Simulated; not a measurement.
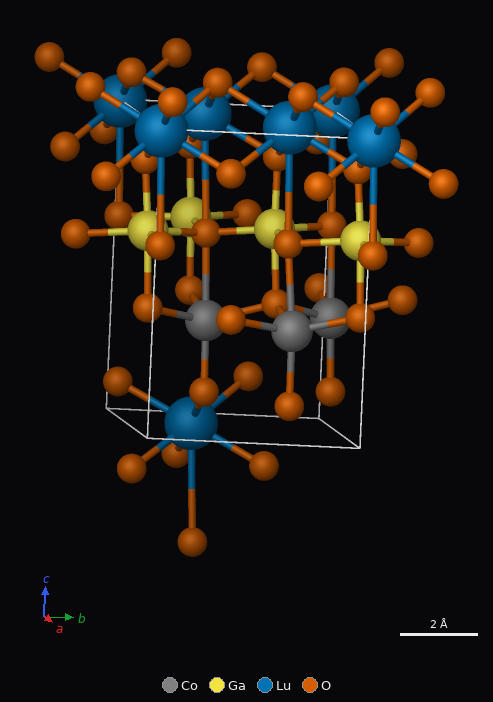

Figure 1. The starting structure (ball-and-stick view of the cell of the calculation, seen slightly off an axis; bonded neighbours outside the cell are drawn too). An atom can appear more than once, as a periodic image.

# Run report: LuGaCoO₄, geometry relaxation (part 1 of 4)

System: LuGaCoO₄ (P1, 21 atoms in the cell).
Method: DFT PBE, scalar-relativistic, plane waves, PAW, spin-polarised.

The structure derives from a Materials Project entry. It belongs to a series of runs on one base structure; here: the perfect supercell shaken and relaxed. Figures and captions count atoms from 1; the log counts them from 0 in places.

**Log**
```
Lu: projections on atomic orbitals take those of the free atom [Kr 4d10] 4f14 5s2 5p6 5d1 6s2, of charge +0.00 (hamiltonian.pseudopotentials.projection_atoms); the dataset's partial waves leave at most 5.1e-5 of an orbital's norm unspanned inside its sphere
Engine: dft, aarch64-unknown-linux-gnu
Pseudopotentials: kind: paw
Pseudopotential: Co, paw, valence charge 17, recommended cutoff 420 eV (normal), Co.paw
Pseudopotential: Ga, paw, valence charge 13, recommended cutoff 420 eV (normal), Ga.paw
Pseudopotential: Lu, paw, valence charge 25, recommended cutoff 420 eV (normal), Lu.paw
Pseudopotential: O, paw, valence charge 6, recommended cutoff 420 eV (normal), O.paw
Functional definition: PBE
  parameter kappa = 0.804
  parameter beta = 0.06672455060314922
  exchange = pbe_x(kappa = kappa, mu = beta*pi^2/3)
  correlation = pbe_c(beta = beta)
Crystal: 21 atoms, lattice volume = 258.209 Å³
Basis set: ecut = 420 eV, 5061 PW (Γ), exchange–correlation on 80×80×120 points (8 copies of the dense FFT grid, shifted against one another)
Bands: 148, of which v1, the nominal top of the filled ones, is band 119 counted from 1 (118 counted from 0)
Symmetry: 1 space group operations
Space group: P1 (ITA 1), of the structure as read, at distance tolerance 6.4e-5 Å
Magnetic group: BNS 1.1 (UNI 1), of the structure as read, at distance tolerance 6.4e-5 Å
k-points: 9 of 18 (time reversal used)
Non-local potential: Co, projectors of the file, l = 0: 3, l = 1: 2, l = 2: 3, l = 3: 1
Non-local potential: Ga, projectors of the file, l = 0: 2, l = 1: 2, l = 2: 3, l = 3: 1
Non-local potential: Lu, projectors of the file, l = 0: 3, l = 1: 2, l = 2: 2, l = 3: 3
Non-local potential: O, projectors of the file, l = 0: 2, l = 1: 2, l = 2: 1
PAW form: soft (Blöchl's): semilocal exchange-correlation on the pseudo side does not see the compensation charge
PAW one-centre angular grid: Co, 590 points (default); XC on 64 Gauss nodes
PAW one-centre angular grid: Ga, 590 points (default); XC on 64 Gauss nodes
PAW one-centre angular grid: Lu, 590 points (default); XC on 64 Gauss nodes
PAW one-centre angular grid: O, 110 points (default); XC on 64 Gauss nodes
Initial density: superposition of atomic densities (chi_scale 0.1, normalization cell, long waves 11 % of neutral atoms (reshape's long-wave potential 1.11 eV rms, cloud 2.53 Å wide))
Starting moments: Σ|m| = 8.58 μB on 6 of 21 sites
Initial wavefunctions: pseudopotential atomic-orbital guess
Functional: x = pbe(κ = 0.804, μ = 0.2195149727645171), c = pbe(β = 0.06672455060314922)
SCF iter   1: F=—  HF=-77771.885758 eV  |F-HF|=—  |Δ(HF+E_count)|=         —  Δρ=1.92e-1 (↑7.72e-2 ↓1.92e-1)  dr2=2.24e2  dr2_m=1.33e1  M=4.578 μB ∫|m|=4.651 μB  β_m=0.30  ethr=3.10e-3  ⟨swp⟩=5.0  Hψ=11430  notcnv=0  defer=30
preconditioner: auto → Kerker (q_TF=auto, 2.690 Å⁻¹)  [metal: Δε(μ)=0.025 eV  Ē_g=14.533 eV  σ=0.020 eV  W_gap=0.47  n_scr=86 (ndim 8)  ℏωp=33.2 eV  f_vac=0.002  D(μ)=12.45/eV (n_scr^D=110)]
spin=Collinear: Kerker preconditioning applied to the charge; magnetization (m = ρ↑ − ρ↓) channel mixes plain (no charge-response kernel on spin).
SCF iter   2: F=—  HF=-77765.069879 eV  |F-HF|=—  |Δ(HF+E_count)|=    6.82e0  Δρ=2.40e-1 (↑8.55e-2 ↓2.40e-1)  dr2=4.44e2  dr2_m=1.75e1  M=11.701 μB ∫|m|=12.419 μB  β_m=0.30  ethr=3.10e-3  ⟨swp⟩=5.1  Hψ=5880  notcnv=0  defer=368
SCF iter   3: F=—  HF=-77755.359747 eV  |F-HF|=—  |Δ(HF+E_count)|=    9.71e0  Δρ=4.72e-2 (↑3.85e-2 ↓4.72e-2)  dr2=3.26e1  dr2_m=9.31e-1  M=9.000 μB ∫|m|=9.025 μB  β_m=0.30  ethr=3.10e-3  ⟨swp⟩=3.9  Hψ=7928  notcnv=0  defer=318
SCF iter   4: F=—  HF=-77753.844006 eV  |F-HF|=—  |Δ(HF+E_count)|=    1.52e0  Δρ=1.42e-1 (↑2.70e-2 ↓1.42e-1)  dr2=7.60e1  dr2_m=1.01e1  M=9.000 μB ∫|m|=9.055 μB  β_m=0.30  ethr=3.10e-3  ⟨swp⟩=2.8  Hψ=5363  notcnv=0  defer=362
SCF iter   5: F=—  HF=-77751.708574 eV  |F-HF|=—  |Δ(HF+E_count)|=    2.14e0  Δρ=1.20e-1 (↑2.02e-2 ↓1.20e-1)  dr2=4.88e1  dr2_m=8.71e0  M=9.000 μB ∫|m|=9.062 μB  β_m=0.30  ethr=3.10e-3  ⟨swp⟩=3.4  Hψ=6011  notcnv=0  defer=364
SCF iter   6: F=—  HF=-77748.910795 eV  |F-HF|=—  |Δ(HF+E_count)|=    2.80e0  Δρ=1.01e-1 (↑1.72e-2 ↓1.01e-1)  dr2=3.62e1  dr2_m=5.05e0  M=9.000 μB ∫|m|=9.140 μB  β_m=0.30  ethr=3.10e-3  ⟨swp⟩=4.3  Hψ=6532  notcnv=0  defer=360
SCF iter   7: F=—  HF=-77748.372581 eV  |F-HF|=—  |Δ(HF+E_count)|=   5.38e-1  Δρ=3.86e-2 (↑1.99e-2 ↓3.86e-2)  dr2=1.26e1  dr2_m=4.00e-1  M=9.000 μB ∫|m|=9.093 μB  β_m=0.30  ethr=3.10e-3  ⟨swp⟩=2.6  Hψ=4422  notcnv=0  defer=356
SCF iter   8: F=—  HF=-77747.987106 eV  |F-HF|=—  |Δ(HF+E_count)|=   3.85e-1  Δρ=5.58e-2 (↑1.58e-2 ↓5.58e-2)  dr2=8.92e0  dr2_m=2.55e0  M=9.000 μB ∫|m|=9.066 μB  β_m=0.30  ethr=3.10e-3  ⟨swp⟩=3.3  Hψ=3411  notcnv=0  defer=356
SCF iter   9: F=—  HF=-77747.760382 eV  |F-HF|=—  |Δ(HF+E_count)|=   2.27e-1  Δρ=7.19e-2 (↑1.27e-2 ↓7.19e-2)  dr2=1.37e1  dr2_m=3.25e0  M=9.000 μB ∫|m|=9.077 μB  β_m=0.30  ethr=3.10e-3  ⟨swp⟩=3.0  Hψ=3595  notcnv=0  defer=369
SCF iter  10: F=—  HF=-77747.243496 eV  |F-HF|=—  |Δ(HF+E_count)|=   5.17e-1  Δρ=2.44e-2 (↑1.11e-2 ↓2.44e-2)  dr2=2.05e0  dr2_m=4.33e-1  M=9.000 μB ∫|m|=9.065 μB  β_m=0.30  ethr=3.10e-3  ⟨swp⟩=3.2  Hψ=2951  notcnv=0  defer=370
SCF iter  11: F=—  HF=-77747.527852 eV  |F-HF|=—  |Δ(HF+E_count)|=   2.84e-1  Δρ=7.71e-2 (↑9.28e-3 ↓7.71e-2)  dr2=1.61e1  dr2_m=3.23e0  M=9.000 μB ∫|m|=9.138 μB  β_m=0.30  ethr=8.65e-4  ⟨swp⟩=4.0  Hψ=5003  notcnv=0  defer=370
SCF iter  12: F=—  HF=-77747.188275 eV  |F-HF|=—  |Δ(HF+E_count)|=   3.40e-1  Δρ=2.28e-2 (↑1.01e-2 ↓2.28e-2)  dr2=2.39e0  dr2_m=1.69e-1  M=9.000 μB ∫|m|=9.070 μB  β_m=0.30  ethr=8.65e-4  ⟨swp⟩=2.7  Hψ=3684  notcnv=0  defer=370
SCF iter  13: F=—  HF=-77747.192641 eV  |F-HF|=—  |Δ(HF+E_count)|=   4.37e-3  Δρ=1.74e-2 (↑7.48e-3 ↓1.74e-2)  dr2=3.02e-1  dr2_m=3.34e-1  M=9.000 μB ∫|m|=9.083 μB  β_m=0.30  ethr=8.65e-4  ⟨swp⟩=2.3  Hψ=3708  notcnv=0  defer=370
SCF iter  14: F=—  HF=-77747.289348 eV  |F-HF|=—  |Δ(HF+E_count)|=   9.67e-2  Δρ=1.58e-2 (↑4.98e-3 ↓1.58e-2)  dr2=3.58e-1  dr2_m=2.30e-1  M=9.000 μB ∫|m|=9.077 μB  β_m=0.30  ethr=1.27e-4  ⟨swp⟩=3.1  Hψ=4668  notcnv=0  defer=370
SCF iter  15: F=—  HF=-77747.327226 eV  |F-HF|=—  |Δ(HF+E_count)|=   3.79e-2  Δρ=5.05e-3 (↑5.05e-3 ↓4.64e-3)  dr2=4.09e-2  dr2_m=4.29e-2  M=9.000 μB ∫|m|=9.075 μB  β_m=0.30  ethr=1.27e-4  ⟨swp⟩=2.8  Hψ=3371  notcnv=0  defer=370
Mixer restart at iter 15: flushing history
spin-set hold released at iteration 15 (site moments contracting): the magnetisation degrees of freedom join the quasi-Newton model from the next iteration; the mixer history was flushed
SCF iter  16: F=—  HF=-77747.355565 eV  |F-HF|=—  |Δ(HF+E_count)|=   2.83e-2  Δρ=6.89e-3 (↑3.19e-3 ↓6.89e-3)  dr2=5.81e-2  dr2_m=5.44e-2  M=9.000 μB ∫|m|=9.069 μB  β_m=0.53  ethr=1.73e-5  ⟨swp⟩=2.8  Hψ=4734  notcnv=0  defer=370
SCF iter  17: F=—  HF=-77747.387476 eV  |F-HF|=—  |Δ(HF+E_count)|=   3.19e-2  Δρ=4.20e-3 (↑2.52e-3 ↓4.20e-3)  dr2=5.20e-2  dr2_m=1.07e-2  M=9.000 μB ∫|m|=9.066 μB  β_m=0.53  ethr=1.73e-5  ⟨swp⟩=2.7  Hψ=4956  notcnv=0  defer=370
SCF iter  18: F=—  HF=-77747.409205 eV  |F-HF|=—  |Δ(HF+E_count)|=   2.17e-2  Δρ=1.66e-3 (↑8.09e-4 ↓1.66e-3)  dr2=7.49e-3  dr2_m=1.50e-3  M=9.000 μB ∫|m|=9.062 μB  β_m=0.55  ethr=1.73e-5  ⟨swp⟩=3.3  Hψ=6156  notcnv=0  defer=370
SCF iter  19: F=—  HF=-77747.408805 eV  |F-HF|=—  |Δ(HF+E_count)|=   4.01e-4  Δρ=1.42e-3 (↑4.41e-4 ↓1.42e-3)  dr2=5.03e-3  dr2_m=1.08e-3  M=9.000 μB ∫|m|=9.061 μB  β_m=0.59  ethr=3.16e-6  ⟨swp⟩=3.0  Hψ=5370  notcnv=0  defer=370
SCF iter  20: F=—  HF=-77747.409315 eV  |F-HF|=—  |Δ(HF+E_count)|=   5.11e-4  Δρ=1.39e-3 (↑2.95e-4 ↓1.39e-3)  dr2=5.39e-3  dr2_m=8.42e-4  M=9.000 μB ∫|m|=9.061 μB  β_m=0.61  ethr=2.12e-6  ⟨swp⟩=2.0  Hψ=3948  notcnv=0  defer=370
SCF iter  21: F=—  HF=-77747.409321 eV  |F-HF|=—  |Δ(HF+E_count)|=   5.51e-6  Δρ=7.21e-4 (↑1.87e-4 ↓7.21e-4)  dr2=1.88e-3  dr2_m=2.05e-4  M=9.000 μB ∫|m|=9.060 μB  β_m=0.54  ethr=2.12e-6  ⟨swp⟩=2.0  Hψ=3362  notcnv=0  defer=370
SCF iter  22: F=—  HF=-77747.409266 eV  |F-HF|=—  |Δ(HF+E_count)|=   5.49e-5  Δρ=2.18e-4 (↑8.93e-5 ↓2.18e-4)  dr2=3.64e-4  dr2_m=2.28e-5  M=9.000 μB ∫|m|=9.060 μB  β_m=0.75  ethr=7.95e-7  ⟨swp⟩=2.0  Hψ=4354  notcnv=0  defer=370
SCF iter  23: F=—  HF=-77747.409325 eV  |F-HF|=—  |Δ(HF+E_count)|=   5.96e-5  Δρ=1.93e-4 (↑8.31e-5 ↓1.93e-4)  dr2=2.07e-4  dr2_m=1.16e-5  M=9.000 μB ∫|m|=9.060 μB  β_m=0.77  ethr=1.54e-7  ⟨swp⟩=2.1  Hψ=3796  notcnv=0  defer=370
SCF iter  24: F=—  HF=-77747.409329 eV  |F-HF|=—  |Δ(HF+E_count)|=   3.62e-6  Δρ=1.79e-4 (↑8.12e-5 ↓1.79e-4)  dr2=1.51e-4  dr2_m=1.08e-5  M=9.000 μB ∫|m|=9.060 μB  β_m=0.63  ethr=8.73e-8  ⟨swp⟩=2.1  Hψ=4424  notcnv=0  defer=370
SCF iter  25: F=—  HF=-77747.409313 eV  |F-HF|=—  |Δ(HF+E_count)|=   1.56e-5  Δρ=8.49e-5 (↑2.82e-5 ↓8.49e-5)  dr2=5.29e-5  dr2_m=2.83e-6  M=9.000 μB ∫|m|=9.060 μB  β_m=0.63  ethr=6.38e-8  ⟨swp⟩=2.1  Hψ=4417  notcnv=0  defer=370
SCF iter  26: F=—  HF=-77747.409309 eV  |F-HF|=—  |Δ(HF+E_count)|=   4.66e-6  Δρ=5.58e-5 (↑1.79e-5 ↓5.58e-5)  dr2=2.30e-5  dr2_m=1.33e-6  M=9.000 μB ∫|m|=9.060 μB  β_m=0.79  ethr=2.23e-8  ⟨swp⟩=2.0  Hψ=4290  notcnv=0  defer=370
SCF iter  27: F=-77747.409298 eV  HF=-77747.409307 eV  |F-HF|=8.61e-6  |Δ(HF+E_count)|=   1.99e-6  Δρ=3.65e-5 (↑1.48e-5 ↓3.65e-5)  dr2=9.43e-6  dr2_m=3.95e-7  M=9.000 μB ∫|m|=9.060 μB  ethr=9.49e-9  ⟨swp⟩=17.1  Hψ=19875  notcnv=0
SCF 1 converged in 27 iterations: F = -77747.409298 eV  dr2 = 9.43e-6
  greatest PAW one-centre occupation: 1.003 electrons in one spin orbital (limit 2), on the Co atom at site 1 (counted from 0), in its partial waves of l = 1
relax step   1: F+E_penalty+E_count = -77747.40929819 eV  Δ(F+E_penalty+E_count) = +0.000e0 eV  max|allowed force component| = 1.666e0 eV/Å  Δτ_max = 0.0000 Å  (27 SCF iters, dr2 threshold 2.25e-5 eV, accepted)
Initial density: handed on by an earlier stage of this run
Starting moments: Σ|m| = 8.58 μB on 6 of 21 sites; this step starts from the density that it was given
Initial wavefunctions: those handed on with the density
iter 1 solved again at ethr=1.50e-4 eV; its pass at ethr=3.10e-3 eV (dr2=3.56e-1 eV) is discarded
SCF iter   1: F=—  HF=-77747.809247 eV  |F-HF|=—  |Δ(HF+E_count)|=         —  Δρ=1.07e-2 (↑7.04e-3 ↓1.07e-2)  dr2=3.58e-1  dr2_m=5.28e-2  M=9.000 μB ∫|m|=9.059 μB  β_m=0.30  ethr=1.50e-4  ⟨swp⟩=2.0  Hψ=10296  notcnv=0  defer=370
preconditioner: auto → Resta (q_TF=auto, 2.690 Å⁻¹)  ε∞=6.5  [insulator: Δε(μ)=0.273 eV  Ē_g=14.200 eV  σ=0.020 eV  W_gap=1.00  n_scr=86 (ndim 8)  ℏωp=33.2 eV  f_vac=0.083  D(μ)=0.00/eV (n_scr^D=0)  ε∞_Penn≈6.5]
spin=Collinear: Resta preconditioning applied to the charge; magnetization (m = ρ↑ − ρ↓) channel mixes plain (no charge-response kernel on spin).
SCF iter   2: F=—  HF=-77747.776191 eV  |F-HF|=—  |Δ(HF+E_count)|=   3.31e-2  Δρ=7.33e-3 (↑4.72e-3 ↓7.33e-3)  dr2=1.49e-1  dr2_m=2.64e-2  M=9.000 μB ∫|m|=9.062 μB  β_m=0.54  ethr=1.50e-4  ⟨swp⟩=3.3  Hψ=3849  notcnv=0  defer=370
SCF iter   3: F=—  HF=-77747.775191 eV  |F-HF|=—  |Δ(HF+E_count)|=   9.99e-4  Δρ=5.89e-3 (↑1.88e-3 ↓5.89e-3)  dr2=1.05e-1  dr2_m=1.26e-2  M=9.000 μB ∫|m|=9.060 μB  β_m=0.43  ethr=6.29e-5  ⟨swp⟩=4.4  Hψ=4837  notcnv=0  defer=370
SCF iter   4: F=—  HF=-77747.767736 eV  |F-HF|=—  |Δ(HF+E_count)|=   7.46e-3  Δρ=1.90e-3 (↑1.24e-3 ↓1.90e-3)  dr2=1.11e-2  dr2_m=1.19e-3  M=9.000 μB ∫|m|=9.061 μB  β_m=0.61  ethr=4.41e-5  ⟨swp⟩=3.2  Hψ=4140  notcnv=0  defer=370
SCF iter   5: F=—  HF=-77747.769484 eV  |F-HF|=—  |Δ(HF+E_count)|=   1.75e-3  Δρ=9.48e-4 (↑4.62e-4 ↓9.48e-4)  dr2=3.46e-3  dr2_m=2.57e-4  M=9.000 μB ∫|m|=9.061 μB  β_m=0.56  ethr=4.69e-6  ⟨swp⟩=2.7  Hψ=5221  notcnv=0  defer=370
SCF iter   6: F=—  HF=-77747.769305 eV  |F-HF|=—  |Δ(HF+E_count)|=   1.79e-4  Δρ=7.17e-4 (↑2.99e-4 ↓7.17e-4)  dr2=1.88e-3  dr2_m=1.71e-4  M=9.000 μB ∫|m|=9.060 μB  β_m=0.43  ethr=1.46e-6  ⟨swp⟩=2.9  Hψ=4756  notcnv=0  defer=370
SCF iter   7: F=—  HF=-77747.769126 eV  |F-HF|=—  |Δ(HF+E_count)|=   1.80e-4  Δρ=1.62e-4 (↑1.51e-4 ↓1.62e-4)  dr2=1.79e-4  dr2_m=1.60e-5  M=9.000 μB ∫|m|=9.060 μB  β_m=0.57  ethr=7.95e-7  ⟨swp⟩=2.0  Hψ=3883  notcnv=0  defer=370
SCF iter   8: F=—  HF=-77747.769162 eV  |F-HF|=—  |Δ(HF+E_count)|=   3.63e-5  Δρ=1.68e-4 (↑7.97e-5 ↓1.68e-4)  dr2=1.14e-4  dr2_m=1.04e-5  M=9.000 μB ∫|m|=9.061 μB  β_m=0.61  ethr=7.54e-8  ⟨swp⟩=2.8  Hψ=4839  notcnv=0  defer=370
SCF iter   9: F=-77747.769149 eV  HF=-77747.769177 eV  |F-HF|=2.78e-5  |Δ(HF+E_count)|=   1.50e-5  Δρ=8.61e-5 (↑6.62e-5 ↓8.61e-5)  dr2=3.92e-5  dr2_m=2.28e-6  M=9.000 μB ∫|m|=9.061 μB  ethr=4.22e-8  ⟨swp⟩=13.6  Hψ=18041  notcnv=0
SCF 2 converged in 9 iterations: F = -77747.769149 eV  dr2 = 3.92e-5
[... from here on the iterations of each SCF are left out, up to the last one ...]
relax step   2: F+E_penalty+E_count = -77747.76914924 eV  Δ(F+E_penalty+E_count) = -3.599e-1 eV  max|allowed force component| = 8.034e-1 eV/Å  Δτ_max = 0.1058 Å  (9 SCF iters, dr2 threshold 1.00e-4 eV, accepted)
[... from here on the SCF iterations and repeated set-up lines of each step are left out, up to the last step ...]
SCF 3 converged in 11 iterations: F = -77747.920411 eV  dr2 = 6.42e-6
relax step   3: F+E_penalty+E_count = -77747.92041059 eV  Δ(F+E_penalty+E_count) = -1.513e-1 eV  max|allowed force component| = 1.786e-1 eV/Å  Δτ_max = 0.0824 Å  (11 SCF iters, dr2 threshold 4.03e-5 eV, accepted)
SCF 4 converged in 7 iterations: F = -77747.923644 eV  dr2 = 1.56e-6
relax step   4: F+E_penalty+E_count = -77747.92364425 eV  Δ(F+E_penalty+E_count) = -3.234e-3 eV  max|allowed force component| = 7.353e-2 eV/Å  Δτ_max = 0.0159 Å  (7 SCF iters, dr2 threshold 1.99e-6 eV, accepted)
SCF 5 converged in 7 iterations: F = -77747.924262 eV  dr2 = 9.03e-8
relax step   5: F+E_penalty+E_count = -77747.92426176 eV  Δ(F+E_penalty+E_count) = -6.175e-4 eV  max|allowed force component| = 1.382e-2 eV/Å  Δτ_max = 0.0047 Å  (7 SCF iters, accepted)
SCF 6 converged in 6 iterations: F = -77747.924325 eV  dr2 = 6.37e-8
relax step   6: F+E_penalty+E_count = -77747.92432498 eV  Δ(F+E_penalty+E_count) = -6.322e-5 eV  max|allowed force component| = 1.461e-2 eV/Å  Δτ_max = 0.0014 Å  (6 SCF iters, accepted)
SCF 7 converged in 10 iterations: F = -77747.924496 eV  dr2 = 7.23e-9
relax step   7: F+E_penalty+E_count = -77747.92449552 eV  Δ(F+E_penalty+E_count) = -1.705e-4 eV  max|allowed force component| = 1.571e-2 eV/Å  Δτ_max = 0.0066 Å  (10 SCF iters, accepted)
SCF 8 converged in 10 iterations: F = -77747.924803 eV  dr2 = 1.98e-8
```

Run time: the PBE relaxation behind this (21 atoms in its input) took 5.1 min of wall time on 8 threads of Arm Neoverse V1, with a peak memory of 1.9 GiB. The command was `dft run input.yaml --threads 8 --pin off --max-ram 14336MiB --backend cpu --events-out ev --progress --plain --runs-dir out`. The host was shared with other jobs. The program was a development build.
